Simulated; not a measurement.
**NiO2: debugging inputs**

The task, for NiO2: alter the input in ways that users do by mistake, and trace each outcome to its cause.

Program: an electronic-structure code. Level of theory: DFT PBEsol, scalar-relativistic, plane waves, PAW for the base; runs at other levels say so in their headings and inputs. These are calculated values, not measurements.

4 further runs of the same task are left out: 2 for a broken database entry, 1 that didn't finish, 1 set aside as unsound or not needed. Runs told in other sessions of the task aren't counted.

## (1) The structure to begin with

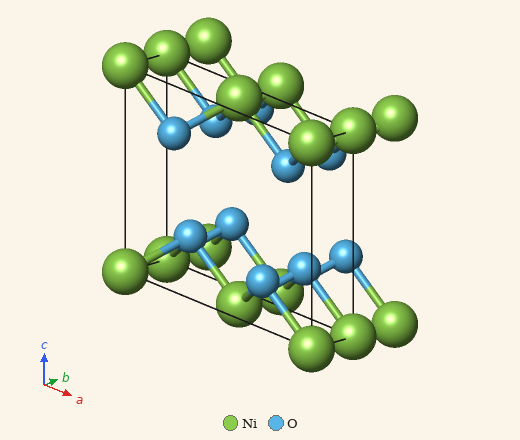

Start, viewed slightly off an axis; nickel green, oxygen blue. 1×2×1 cells are drawn. Atoms on the faces are drawn again on the opposite ones. The cell drawn here is the conventional one.

Cell or atoms stand a little off a more symmetric structure (R-3m at a tolerance of 0.3 Å), so results at this geometry aren't those of that ideal crystal.

Structure file:

```
Ni O
1.0
     2.43770   -1.40705    0.00000
     2.43770    1.40705    0.00000
    -1.60732    0.00000    4.52531
Ni O
1 2
Direct
  0.00000 0.00000 0.00000
  0.73800 0.73800 0.23100
  0.26200 0.26200 0.76900
```

Source of the structure: the Crystallography Open Database. It is taken as it stands there.

## (2) The base run, which the others are set against

File input.yaml:

```yaml
crystal:
  lattice:
    - [2.4377, -1.40705, 0.0]
    - [2.4377, 1.40705, 0.0]
    - [-1.60732, 0.0, 4.52531]
  atoms:
    - { symbol: Ni, position: [0.0, 0.0, 0.0] }
    - { symbol: O, position: [0.738, 0.738, 0.231] }
    - { symbol: O, position: [0.262, 0.262, 0.769] }
basis:
  ecutwfc: 420
kpoints:
  mp_grid: { grid: [12, 12, 6] }
hamiltonian:
  xc: pbesol
scf:
  occupations: { method: gaussian, width: 0.02 }
output:
  forces: true
  stress: true
  eigenvalues: true
  populations: true
```

Its results, from an earlier run: -2307.8478 eV/atom at zero smearing, pressure -17.37 GPa, largest force 2.117 eV/Å, gap on the mesh 0.68 eV, in 7 SCF cycles and 11 s.

Besides its fault, a trial may differ from the base in small things (no populations, a cap on cycles, a coarser mesh, a wider smearing) that keep it short.

## (3) Trial 1: an altered input

Edit input.yaml of step 2 so:

```diff
@@ -10,3 +10,3 @@
 basis:
-  ecutwfc: 420
+  ecutwfc: 40
 kpoints:
@@ -17,2 +17,3 @@
   occupations: { method: gaussian, width: 0.02 }
+  max_iter: 93
 output:
@@ -21,2 +22 @@
   eigenvalues: true
-  populations: true
```

The run is started by

```sh
> dft run input.yaml --threads 1 --pin off --max-ram 2560MiB --backend cpu --events-out ev --progress --plain --runs-dir out
```

Output:

```text
Error: inconsistent input (basis.ecutwfc, kpoints): the smallest per-k basis holds n_pw = 14 plane waves (k-point 30, counted from 0 among those solved) but the deck needs at least 16 band(s) per channel, and no run solves more bands than the smallest per-k basis has plane waves; raise basis.ecutwfc until the smallest per-k basis, which caps the automatic band count, holds at least 16 plane waves
```

Wall time 0.3 s (1 thread of Oxide Virtual Turin-like (Zen 5), shared host); peak memory 0.095 GiB.

**Diagnosis.** The input was turned down. The fault is a cutoff meant in rydberg typed as eV. A bare number is read in eV; 1 Ry is 13.606 eV. Remedy: a cutoff in eV, here the recommended one.

## (4) Trial 2

Edit input.yaml of step 2 so:

```diff
@@ -15,2 +15,3 @@
   xc: pbesol
+  functional: pbe
 scf:
@@ -21,2 +22 @@
   eigenvalues: true
-  populations: true
```

The run is started by

```sh
> dft run input.yaml --threads 1 --pin off --max-ram 2560MiB --backend cpu --events-out ev --progress --plain --runs-dir out
```

Output:

```text
Error: YAML parse error: error: line 16 column 3: unknown field `functional`, expected one of xc, dispersion, noncollinear_xc, pseudopotentials, hubbard, deformation_potential_offset, integrals
  --> <input>:16:3
   |
14 | hamiltonian:
15 |   xc: pbesol
16 |   functional: pbe
   |   ^ unknown field `functional`, expected one of xc, dispersion, noncollinear_xc, pseudopotentials, hubbard, deformation_potential_offset, integrals
17 | scf:
18 |   occupations: { method: gaussian, width: 0.02 }
   |
```

It took 0.11 s on 1 thread of Oxide Virtual Turin-like (Zen 5), shared host; peak memory 0.026 GiB.

Cause: The program refused the input before any cycle. The fault is a key that the program doesn't know. The parser takes only the keys that it knows. Remedy: the key removed, its setting being given under the right name.

## (5) Trial 3: an altered input

Edit input.yaml of step 2 so:

```diff
@@ -17,2 +17,5 @@
   occupations: { method: gaussian, width: 0.02 }
+  max_iter: 2
+  convergence: { accept_max_iter: true }
+  initial_density: { chi_scale: 0, normalization: atom }
 output:
@@ -21,2 +24 @@
   eigenvalues: true
-  populations: true
```

The run is started by

```sh
> dft run input.yaml --threads 1 --pin off --max-ram 2560MiB --backend cpu --events-out ev --progress --plain --runs-dir out
```

Output:

```text
Warning: output.stress: scf.convergence.accept_max_iter lets an SCF close with its threshold on dr2 unmet. What such a close leaves in the stress no threshold then bounds, and a free energy that looks settled does not show it. To mend it, remove scf.convergence.accept_max_iter
settings of this run that can trade accuracy for cost: scf.convergence.accept_max_iter: true. Do not mix this run's numbers with those of runs without the same settings; the input reference describes each key
Warning: RAYON_NUM_THREADS=1 ignored (pool sized by the plan → 1); use --threads N
Engine: dft, x86_64-unknown-linux-gnu
Pseudopotentials: kind: paw
Pseudopotential: Ni, paw, valence charge 18, recommended cutoff 420 eV (normal), Ni.paw
Pseudopotential: O, paw, valence charge 6, recommended cutoff 420 eV (normal), O.paw
Functional definition: PBEsol
  exchange = pbesol_x
  correlation = pbesol_c
Crystal: 3 atoms, lattice volume = 31.043 Å³
Basis set: ecut = 420 eV, 613 PW (Γ), exchange–correlation on 40×40×72 points (8 copies of the dense FFT grid, shifted against one another)
Bands: 19, of which v1, the nominal top of the filled ones, is band 15 counted from 1 (14 counted from 0)
Symmetry: 4 space group operations
Space group: C2/m (ITA 12), of the structure as read, at distance tolerance 3.1e-5 Å
k-points: 242 of 864
Non-local potential: Ni, projectors of the file, l = 0: 3, l = 1: 2, l = 2: 3, l = 3: 1
Non-local potential: O, projectors of the file, l = 0: 2, l = 1: 2, l = 2: 1
PAW form: soft (Blöchl's): semilocal exchange-correlation on the pseudo side does not see the compensation charge
PAW frozen core: Ni, regenerated for the run's functional, and the local potential with it (the file was generated under x = pbe(κ = 0.804, μ = 0.2195149727645171), c = pbe(β = 0.06672455060314922))
PAW frozen core: O, regenerated for the run's functional, and the local potential with it (the file was generated under x = pbe(κ = 0.804, μ = 0.2195149727645171), c = pbe(β = 0.06672455060314922))
PAW one-centre angular grid: Ni, 590 points (default); XC on 64 Gauss nodes
PAW one-centre angular grid: O, 110 points (default); XC on 64 Gauss nodes
Initial density: superposition of atomic densities (neutral atoms: chi_scale 0, normalization atom)
Initial wavefunctions: pseudopotential atomic-orbital guess
Functional: x = pbesol(κ = 0.804, μ = 0.12345679012345678), c = pbesol(β = 0.046)
SCF iter   1: F=—  HF=-6924.725969 eV  |F-HF|=—  |Δ(HF+E_count)|=         —  Δρ=2.13e-1  dr2=9.90e0  ethr=3.10e-3  ⟨swp⟩=4.4  Hψ=44943  notcnv=0
preconditioner: auto → none  [insulator: Δε(μ)=1.008 eV  Ē_g=12.263 eV  σ=0.020 eV  W_gap=1.00  n_scr=8 (ndim 8)  ℏωp=31.3 eV  f_vac=0.066  D(μ)=0.00/eV (n_scr^D=0)  ε∞_Penn≈7.5]
SCF iter   2: F=-6856.962583 eV  HF=-6935.398063 eV  |F-HF|=7.84e1  |Δ(HF+E_count)|=    1.07e1  Δρ=5.63e-1  dr2=7.71e1  ethr=3.10e-3  ⟨swp⟩=4.8  Hψ=42525  notcnv=0
preconditioner: auto → LDOS  [metal: Δε(μ)=0.012 eV  Ē_g=13.664 eV  σ=0.020 eV  W_gap=0.31  n_scr=8 (ndim 8)  ℏωp=31.3 eV  f_vac=0.104  D(μ)=1.99/eV (n_scr^D=22)  β→1.0]
stopped at the declared iteration budget: scf.max_iter = 2 spent with dr2 = 7.7e1 eV against the standard gate 1.0e-7 eV (scf.convergence.accept_max_iter; the run is reported unconverged — every observable carries the unconverged density's error)
SCF 1 stopped at its iteration budget after 2 iterations (unconverged): F = -6856.962583 eV  dr2 = 7.71e1
SCF stopped at the declared iteration budget after 2 iterations (unconverged)
Free energy (F): -6856.962583 eV
Harris-Foulkes:  -6935.398063 eV  (|F-HF|=7.84e1)
Internal energy: -6856.962185 eV  (E = F + TS)
E sigma→0 (E₀):  -6856.962384 eV
Entropy (-TS):   -0.000398 eV (-0.133 meV/atom)
Fermi energy:    7.645412 eV
--- Per-component energies (eV) ---
  E_band       = -591.419476
  E_kinetic    = 564.311594
  E_local      = -6330.023087  (includes V_loc(G=0)·N_el)
  E_nonlocal   = 873.588391
  E_hartree    = 2981.701137
  E_xc         = -205.231310
  E_vxc        = -263.672857  (∫ρ·V_xc dr)
  E_paw        = -1926.012545  (= ΣΔE_a)
  E_vpaw       = -612.932582  (= ΣTr[D̂ρ^β])
  E_aug_tail   = 0.003769  (compensation charges beyond the density's cutoff)
  E_ewald      = -2815.567998
  E_core_change = 0.267865  (= ΣΔE_core)
  E_smearing   = -0.000398  (= −TS)
  E_closure    = 0.000000  (closes the sum)
  Σ components = -6856.962583   (vs F -6856.962583, Δ=0.00e0)
--- Forces (eV/Å), atoms counted from 1 ---
  atom   1  Ni     0.00000000     0.00000000     0.00000000
  atom   2  O      0.18957825    -0.00000000     3.14237337
  atom   3  O     -0.18957825     0.00000000    -3.14237337
  max |Σ_I F_I| component: 2.78e-17 eV/Å
--- Stress (GPa, compression-positive) ---
      183.970734      -0.000000       1.960973
       -0.000000     186.131435      -0.000000
        1.962482      -0.000000      80.428620
  P = ⅓ Tr σ = 150.1769 GPa (1501.769 kbar)
--- Band table (eV; the first three rows and the last of 242) ---
  k-point 0: bands = ["-103.4714", "-63.7514", "-63.7284", "-63.5837", "-11.0594", "-8.5665", "-1.6803", "-1.6445", "-1.2772", "-0.5869", "-0.5550", "4.4440", "7.6772", "7.7802", "8.2679", "8.5185", "8.5794", "14.4034", "17.5966"]
  k-point 1: bands = ["-103.4714", "-63.7514", "-63.7284", "-63.5837", "-11.0150", "-8.6484", "-1.6793", "-1.6437", "-1.2281", "-0.5866", "-0.5547", "4.6200", "7.6470", "7.7570", "7.8950", "8.5376", "8.6058", "14.7690", "17.6112"]
  k-point 2: bands = ["-103.4714", "-63.7514", "-63.7284", "-63.5837", "-10.9175", "-8.8190", "-1.6772", "-1.6421", "-1.1334", "-0.5862", "-0.5542", "5.1253", "7.0473", "7.5915", "7.7144", "8.5720", "8.6539", "15.5333", "17.5773"]
  k-point 241: bands = ["-103.4682", "-63.7606", "-63.7595", "-63.5795", "-9.2469", "-8.8773", "-1.5729", "-1.3290", "-0.5730", "-0.3411", "0.1296", "3.5709", "3.6764", "6.0401", "6.5155", "7.7290", "8.4122", "19.0899", "19.1343"]
settings of this run that can trade accuracy for cost: scf.convergence.accept_max_iter: true. Do not mix this run's numbers with those of runs without the same settings; the input reference describes each key
```

Wall time 13 s (1 thread of Oxide Virtual Turin-like (Zen 5), shared host); peak memory 0.45 GiB.

What went wrong: The run ended without meeting its threshold. The fault is an unconverged density accepted at the iteration limit. The numbers come from a density that isn't self-consistent. Remedy: a higher limit and no acceptance.

## (6) Trial 4: an altered input

Edit input.yaml of step 2 so:

```diff
@@ -7,3 +7,3 @@
     - { symbol: Ni, position: [0.0, 0.0, 0.0] }
-    - { symbol: O, position: [0.738, 0.738, 0.231] }
+    - { symbol: O, position: [0.738, 0.738, 0.231], spin: 2.0 }
     - { symbol: O, position: [0.262, 0.262, 0.769] }
@@ -22 +22,3 @@
   populations: true
+magnetization:
+  spin_polarized: false
```

The run is started by

```sh
> dft run input.yaml --threads 1 --pin off --max-ram 2560MiB --backend cpu --events-out ev --progress --plain --runs-dir out
```

Output:

```text
Error: inconsistent input (magnetization.spin_polarized): false but per-atom `spin:`, `per_species`, `initial_magnetization`, `magnetic_field`, or `spin_locking` is set
```

Wall time 0.1 s (1 thread of Oxide Virtual Turin-like (Zen 5), shared host); peak memory 0.039 GiB.

What went wrong: The program refused the input before any cycle. The fault is starting moments without spin polarisation. Moments need two spin channels. The cure is the moments removed, as the crystal is non-magnetic.

## (7) Trial 5: the input is changed

Edit input.yaml of step 2 so:

```diff
@@ -15,2 +15,3 @@
   xc: pbesol
+  hubbard: { sites: [{ species: O, l: f, u_eff: 4.0 }] }
 scf:
@@ -21,2 +22 @@
   eigenvalues: true
-  populations: true
```

The run is started by

```sh
> dft run input.yaml --threads 1 --pin off --max-ram 2560MiB --backend cpu --events-out ev --progress --plain --runs-dir out
```

Output:

```text
Error: inconsistent input (hamiltonian.hubbard.sites[].l, hamiltonian.hubbard.sites[].shell): the file of O doesn't list 4f, and it can't be added: PBE doesn't bind the shell 4f of the free atom, whose level lies at +1.15 eV. Type an atom or ion with it (hamiltonian.pseudopotentials.projection_atoms), take another file or name another shell
```

It took 0.37 s on 1 thread of Oxide Virtual Turin-like (Zen 5), shared host; peak memory 0.097 GiB.

Cause: The program refused the input before any cycle. The fault is a Hubbard U on a shell that the atom lacks. The term needs an orbital to project on. Remedy: the entry removed.

## (8) Trial 6: the input is changed

Edit input.yaml of step 2 so:

```diff
@@ -14,3 +14,3 @@
 hamiltonian:
-  xc: pbesol
+  xc: hse
 scf:
@@ -21,2 +21 @@
   eigenvalues: true
-  populations: true
```

The run is started by

```sh
> dft run input.yaml --threads 1 --pin off --max-ram 2560MiB --backend cpu --events-out ev --progress --plain --runs-dir out
```

Output:

```text
Error: YAML parse error: error: line 15 column 7: hamiltonian.xc: unknown variant `hse`, expected one of `lda`, `lda-pw`, `pw92`, `pbe`, `pbesol`, `rpbe`, `revpbe`, `blyp`, `pbe0`, `revpbe0`, `b3lyp`, `b3lyp5`, `hse06`, `wpbeh`, `hiss`, `lc_wpbe`, `cam_b3lyp`, `hf`, `r2scan`, `r2scanh`, `r2scan0`, `r2scan50`
  --> <input>:15:7
   |
13 |   mp_grid: { grid: [12, 12, 6] }
14 | hamiltonian:
15 |   xc: hse
   |       ^ hamiltonian.xc: unknown variant `hse`, expected one of `lda`, `lda-pw`, `pw92`, `pbe`, `pbesol`, `rpbe`, `revpbe`, `blyp`, `pbe0`, `revpbe0`, `b3lyp`, `b3lyp5`, `hse06`, `wpbeh`, `hiss`, `lc_wpbe`, `cam_b3lyp`, `hf`, `r2scan`, `r2scanh`, `r2scan0`, `r2scan50`
16 | scf:
17 |   occupations: { method: gaussian, width: 0.02 }
   |
```

It took 0.08 s on 1 thread of Oxide Virtual Turin-like (Zen 5), shared host; peak memory 0.028 GiB.

**Diagnosis.** The input was turned down. The fault is a functional's name that the program doesn't know. The name isn't in the program's list. Remedy: a listed name.

## (9) Trial 7: the input is changed

Edit input.yaml of step 2 so:

```diff
@@ -15,2 +15,3 @@
   xc: pbesol
+  hubbard: { sites: [{ species: Fe, l: d, u_eff: 4.0 }] }
 scf:
@@ -21,2 +22 @@
   eigenvalues: true
-  populations: true
```

The run is started by

```sh
> dft run input.yaml --threads 1 --pin off --max-ram 2560MiB --backend cpu --events-out ev --progress --plain --runs-dir out
```

Output:

```text
Error: inconsistent input (hamiltonian.hubbard.sites[].species, crystal.atoms): hamiltonian.hubbard: Fe is not a species of this cell
```

It took 0.24 s on 1 thread of Oxide Virtual Turin-like (Zen 5), shared host; peak memory 0.097 GiB.

**Diagnosis.** The program refused the input before any cycle. The fault is a Hubbard U on a species that isn't in the cell. The entry names no atom of the cell. The cure is the entry removed.

## (10) Trial 8: the input is changed

File input.yaml:

```yaml
crystal:
  lattice:
    - [4.60658721, -2.6589402034, 0.0]
    - [4.60658721, 2.6589402034, 0.0]
    - [-3.0373958052, 0.0, 8.5515999373]
  atoms:
    - { symbol: Ni, position: [0.0, 0.0, 0.0] }
    - { symbol: O, position: [0.738, 0.738, 0.231] }
    - { symbol: O, position: [0.262, 0.262, 0.769] }
basis:
  ecutwfc: 420
kpoints:
  mp_grid: { grid: [4, 4, 4] }
hamiltonian:
  xc: pbesol
scf:
  occupations: { method: gaussian, width: 0.1 }
  max_iter: 94
output:
  forces: true
  stress: true
  eigenvalues: true
```

The run is started by

```sh
> dft run input.yaml --threads 1 --pin off --max-ram 2560MiB --backend cpu --events-out ev --progress --plain --runs-dir out
```

Output, cut to the lines that bear on the results:

```text
Warning: RAYON_NUM_THREADS=1 ignored (pool sized by the plan → 1); use --threads N
[...]
Pseudopotentials: kind: paw
Pseudopotential: Ni, paw, valence charge 18, recommended cutoff 420 eV (normal), Ni.paw
Pseudopotential: O, paw, valence charge 6, recommended cutoff 420 eV (normal), O.paw
Functional definition: PBEsol
[...]
Crystal: 3 atoms, lattice volume = 209.491 Å³
Basis set: ecut = 420 eV, 4097 PW (Γ), exchange–correlation on 72×72×128 points (8 copies of the dense FFT grid, shifted against one another)
Bands: 19, of which v1, the nominal top of the filled ones, is band 15 counted from 1 (14 counted from 0)
Symmetry: 4 space group operations
Space group: C2/m (ITA 12), of the structure as read, at distance tolerance 5.9e-5 Å
k-points: 24 of 64
[...]
SCF iter   1: F=—  HF=-6909.585004 eV  |F-HF|=—  |Δ(HF+E_count)|=         —  Δρ=8.06e-2  dr2=1.99e1  ethr=1.77e-3  ⟨swp⟩=5.0  Hψ=2090  notcnv=0
[...]
SCF iter  25: F=-6908.798549 eV  HF=-6908.798549 eV  |F-HF|=1.79e-8  |Δ(HF+E_count)|=   1.37e-8  Δρ=3.40e-6  dr2=7.16e-9  ethr=3.33e-10  ⟨swp⟩=4.0  Hψ=1632  notcnv=0
[...]
SCF converged after 25 iterations
Free energy (F): -6908.798549 eV
[...]
E sigma→0 (E₀):  -6908.699292 eV
Entropy (-TS):   -0.198515 eV (-66.172 meV/atom)
Fermi energy:    -4.967205 eV
[...]
--- Forces (eV/Å), atoms counted from 1 ---
  atom   1  Ni     0.00000000     0.00000000    -0.00000000
  atom   2  O     -0.02999836    -0.00000000    -0.83099565
  atom   3  O      0.02999836     0.00000000     0.83099565
[...]
--- Stress (GPa, compression-positive) ---
       -2.526806      -0.000000      -0.090996
       -0.000000      -2.758776      -0.000000
       -0.090998      -0.000000      -2.544043
  P = ⅓ Tr σ = -2.6099 GPa (-26.099 kbar)
--- Band table (eV; the first three rows and the last of 24) ---
  k-point 0: bands = ["-106.2918", "-66.9218", "-66.9120", "-66.8940", "-19.7178", "-19.7135", "-5.3700", "-5.3183", "-5.3018", "-5.1276", "-5.1267", "-5.0699", "-5.0170", "-5.0131", "-5.0065", "-4.9076", "-4.9003", "-3.7284", "0.7808"]
[...]
```

It took 8.9 s on 1 thread of Oxide Virtual Turin-like (Zen 5), shared host; peak memory 0.48 GiB.

**Diagnosis.** The run finishes without an error. The fault is lattice vectors in bohr read as angstrom. Every length is 1.89 times too long, so the atoms are nearly free. It gives an energy at zero smearing 4.95 eV per atom above the sound run's, a pressure of -2.6 GPa against -17.4, a largest force of 0.83 eV/Å against 2.12 and a gap of 0.07 eV against 0.68 eV. The cure is the vectors in angstrom.

## (11) What came out

| quantity | value |
| --- | --- |
| trial 1 | a cutoff meant in rydberg typed as eV: refused |
| trial 2 | a key that the program doesn't know: refused |
| trial 3 | an unconverged density accepted at the iteration limit: not converged |
| trial 4 | starting moments without spin polarisation: refused |
| trial 5 | a Hubbard U on a shell that the atom lacks: refused |
| trial 6 | a functional's name that the program doesn't know: refused |
| trial 7 | a Hubbard U on a species that isn't in the cell: refused |
| trial 8 | lattice vectors in bohr read as angstrom: converged, wrong result |

**Reading.** The listed cell is far from this method's equilibrium (-17.4 GPa, forces up to 2.12 eV/Å), so its values are not those of the relaxed crystal. Of the 8 altered inputs in this session: 6 refused, 1 not converged or ended by an error and 1 finished with a wrong result. Those that finish are the dangerous kind: their numbers look like results, and only the log's warnings or a comparison with a sound run give them away.
